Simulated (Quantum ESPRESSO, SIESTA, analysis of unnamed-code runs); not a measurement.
# Levels of V_Cl in KCl (Fm-3m), rung by rung (SIESTA)

We place the charge-transition levels of V_Cl in KCl (Fm-3m) with atom-centred orbitals, then repeat the energies at other levels of method to see what holds. Model: a cell of 64 host atoms with 1 Cl taken out.

Program: SIESTA 5.4.2. Level of theory: SIESTA numerical-orbital DFT, PBEsol, DZP basis, PseudoDojo 0.4.1 potentials converted to PSML; charged supercells in a uniform background, point-charge correction with alignment at far sites. Results are calculated unless marked as measured.

**1. Starting point**

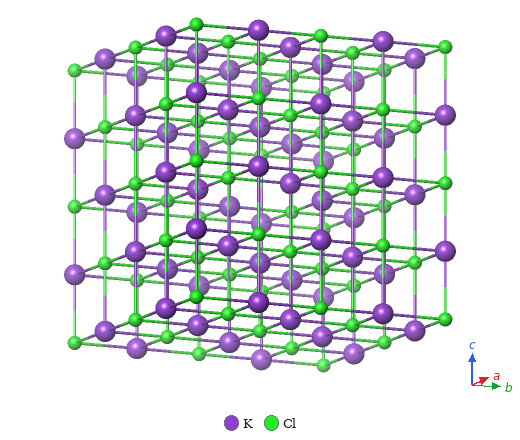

The cell as given, from a free direction (potassium purple, chlorine green). Some periodic images of atoms are drawn too.

The cell holds 63 atoms: 32 K and 31 Cl. Its edges and angles: a = 12.669 Å, b = 12.669 Å, c = 12.669 Å, α = 90.0°, β = 90.0°, γ = 90.0°. It derives from KCl (space group Fm-3m). Nearest the centre at fractional (0.250, 0.500, 0.500): K19 at 3.17 Å, K25 at 3.17 Å, K28 at 3.17 Å, K27 at 3.17 Å, K12 at 3.17 Å, K56 at 3.17 Å, Cl24 at 4.48 Å, Cl30 at 4.48 Å.

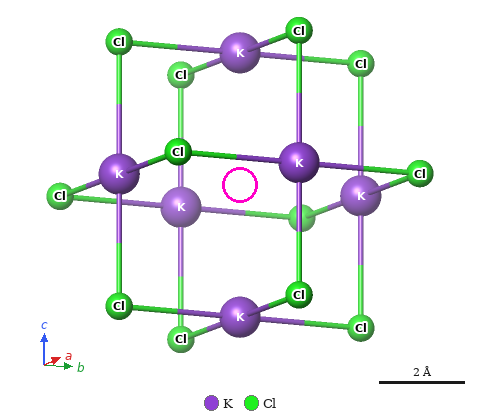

The atoms within 5 Å of the centre. A ring marks the centre wherever it is empty.

Structure file:

```xyz
63
Lattice="12.6686 0.0003 0.0003 0.0003 12.6686 0.0003 0.0003 0.0003 12.6686" Properties=species:S:1:pos:R:3 pbc="T T T"
K     0.0000    0.0000    0.0000
K     0.0001    3.1672    3.1672
K     3.1672    0.0001    3.1672
K     3.1672    3.1672    0.0001
Cl    0.0001    0.0001    3.1672
Cl    0.0001    3.1672    0.0001
Cl    3.1672    0.0001    0.0001
Cl    3.1673    3.1673    3.1673
K     0.0001    0.0001    6.3343
K     0.0003    3.1674    9.5016
K     3.1674    0.0003    9.5016
K     3.1674    3.1674    6.3345
Cl    0.0002    0.0002    9.5015
Cl    0.0002    3.1673    6.3344
Cl    3.1673    0.0002    6.3344
Cl    3.1674    3.1674    9.5016
K     0.0001    6.3343    0.0001
K     0.0003    9.5016    3.1674
K     3.1674    6.3345    3.1674
K     3.1674    9.5016    0.0003
Cl    0.0002    6.3344    3.1673
Cl    0.0002    9.5015    0.0002
Cl    3.1673    6.3344    0.0002
Cl    3.1674    9.5016    3.1674
K     0.0003    6.3345    6.3345
K     0.0004    9.5017    9.5017
K     3.1675    6.3346    9.5017
K     3.1675    9.5017    6.3346
Cl    0.0004    6.3345    9.5016
Cl    0.0004    9.5016    6.3345
Cl    3.1676    9.5018    9.5018
K     6.3343    0.0001    0.0001
K     6.3345    3.1674    3.1674
K     9.5016    0.0003    3.1674
K     9.5016    3.1674    0.0003
Cl    6.3344    0.0002    3.1673
Cl    6.3344    3.1673    0.0002
Cl    9.5015    0.0002    0.0002
Cl    9.5016    3.1674    3.1674
K     6.3345    0.0003    6.3345
K     6.3346    3.1675    9.5017
K     9.5017    0.0004    9.5017
K     9.5017    3.1675    6.3346
Cl    6.3345    0.0004    9.5016
Cl    6.3345    3.1674    6.3345
Cl    9.5016    0.0004    6.3345
Cl    9.5018    3.1676    9.5018
K     6.3345    6.3345    0.0003
K     6.3346    9.5017    3.1675
K     9.5017    6.3346    3.1675
K     9.5017    9.5017    0.0004
Cl    6.3345    6.3345    3.1674
Cl    6.3345    9.5016    0.0004
Cl    9.5016    6.3345    0.0004
Cl    9.5018    9.5018    3.1676
K     6.3346    6.3346    6.3346
K     6.3347    9.5018    9.5018
K     9.5018    6.3347    9.5018
K     9.5018    9.5018    6.3347
Cl    6.3347    6.3347    9.5018
Cl    6.3347    9.5018    6.3347
Cl    9.5018    6.3347    6.3347
Cl    9.5019    9.5019    9.5019
```

Screening for the image-charge correction: ε∞ = 2.39, ε0 = 5.29, from a response run on this crystal (DFPT, PBEsol, Quantum ESPRESSO) at that run's own cell.

The cell's shortest repeat is 12.7 Å.

The primitive cell was relaxed at this level beforehand, to 63.54 Å³.

The defect-free supercell was relaxed beforehand, from displaced atoms: they ended at most 0.02 Å from the sites they started about, so the symmetric structure holds.

**2. Band edges**

Levels are counted from the valence top, which comes from the unit cell, dense mesh; the energy of the host comes from the defect-free supercell at the defects' own k-points, so that the host's part of the sampling error cancels.

Input file host.fdf:

```
SystemName                      KCl
SystemLabel                     host
NumberOfSpecies                 2
NumberOfAtoms                   2
%block ChemicalSpeciesLabel
  1   19 K
  2   17 Cl
%endblock ChemicalSpeciesLabel
LatticeConstant                 1.0 Ang
%block LatticeVectors
     0.000142000     3.167232000     3.167232000
     3.167232000     0.000142000     3.167232000
     3.167232000     3.167232000     0.000142000
%endblock LatticeVectors
AtomicCoordinatesFormat         Fractional
%block AtomicCoordinatesAndAtomicSpecies
     0.000000000     0.000000000     0.000000000  1
     0.500000000     0.500000000     0.500000000  2
%endblock AtomicCoordinatesAndAtomicSpecies
%block kgrid.MonkhorstPack
   10   0   0  0.00
    0  10   0  0.00
    0   0  10  0.00
%endblock kgrid.MonkhorstPack
XC.Functional                   GGA
XC.Authors                      PBEsol
PAO.BasisSize                   DZP
PAO.EnergyShift                 0.005 Ry
Mesh.Cutoff                     300 Ry
OccupationFunction              FD
ElectronicTemperature           0.01 eV
MaxSCFIterations                150
SCF.MustConverge                true
SCF.Mixer.Method                Pulay
SCF.Mixer.Weight                0.2
SCF.Mixer.History               10
SCF.DM.Tolerance                1.0e-4
SCF.H.Tolerance                 1.0e-3 eV
WriteForces                     true
Charge.Mulliken                 end
```

Started as:

```bash
$ OMP_NUM_THREADS=1 siesta host.fdf > host.out
```

What it wrote:

```text
Version         : 5.4.2

                           ***********************
                           *  WELCOME TO SIESTA  *
                           ***********************

[...]
reinit: Reading from file host.fdf

reinit: -----------------------------------------------------------------------
reinit: System Name: KCl
reinit: -----------------------------------------------------------------------
reinit: System Label: host
reinit: -----------------------------------------------------------------------

initatom: Reading input for the pseudopotentials and atomic orbitals ----------
Species number:   1 Atomic number:   19 Label: K
Species number:   2 Atomic number:   17 Label: Cl

[... pseudopotential checks and orbital generation ...]

prinput: Basis input

PAO.BasisType split

%block ChemicalSpeciesLabel
    1   19 K                       # Species index, atomic number, species label
    2   17 Cl                      # Species index, atomic number, species label
%endblock ChemicalSpeciesLabel

%block PAO.Basis                 # Define Basis set
# WARNING: This information might be incomplete!
[...]
(Free)E + p*V (eV/cell)    -1264.5556
Target enthalpy (eV/cell)    -1264.5752
[...]
siesta: Final energy (eV):
siesta:  Band Struct. =    -275.321406
siesta:       Kinetic =     430.941220
siesta:       Hartree =     271.303006
siesta:         Exch. =    -270.486553
siesta:         Corr. =     -23.460296
siesta:   Exch.-corr. =    -293.946849
siesta:  Ion-electron =    -980.959232
siesta:       Ion-ion =    -691.913308
siesta:         Total =   -1264.575163
siesta:         Fermi =      -5.240503
[...]
siesta: Stress tensor (static) (eV/Ang**3):
siesta:    -0.000307   -0.000007   -0.000007
siesta:    -0.000007   -0.000307   -0.000007
siesta:    -0.000007   -0.000007   -0.000307
[...]
siesta: Cell volume =         63.539006 Ang**3
[...]
siesta: Pressure (static):
siesta:                Solid            Molecule  Units
siesta:           0.00000334          0.00000334  Ry/Bohr**3
siesta:           0.00030711          0.00030711  eV/Ang**3
siesta:           0.49204066          0.49204066  kBar
[...]
mulliken: Qtot =       16.000

Mulliken Atomic Populations:
Atom #   charge [q] valence [e]  Species
     1     0.405177    8.594823  K
     2    -0.405177    7.405177  Cl
 Total    -0.000000

Job completed
```

Run time: 9.8 s. Hardware: 1 MPI rank of Arm Neoverse V2, shared host; peak memory 0.2 GiB.

The gap at this level is 4.89 eV.

Test of the sampling: at one point at (¼, ¼, ¼) the host's energy lies under 1 meV an atom above its value on the primitive cell's dense mesh, close enough for the relaxations.

(Part 1 of 5 ends here.)

[Logs are printed without paths, hosts, clocks, repeated set-up lines and the standing remarks that a program may print on its own settings, such as how far it seeks lower states.]

[Hosts, paths, dates, database ids (printed as entryN), source tags and the programs' standing remarks are cut or masked in the printed files.]

[For some hosts the program warned that the k-mesh of the response run may be too coarse for force constants and the static dielectric constant; such warnings are not shown here.]

[Charge tables in the logs are Mulliken or Hirshfeld populations, whose sizes and signs can differ; where basis functions stand at a vacancy, SIESTA counts their charge against the missing atom's valence.]

[In relaxation paths of CP2K, step 0 can be the structure after the first move, since the trajectory file begins there, and the last row can be the final structure solved once more.]

[This study's Quantum ESPRESSO runs used version 7.5.]
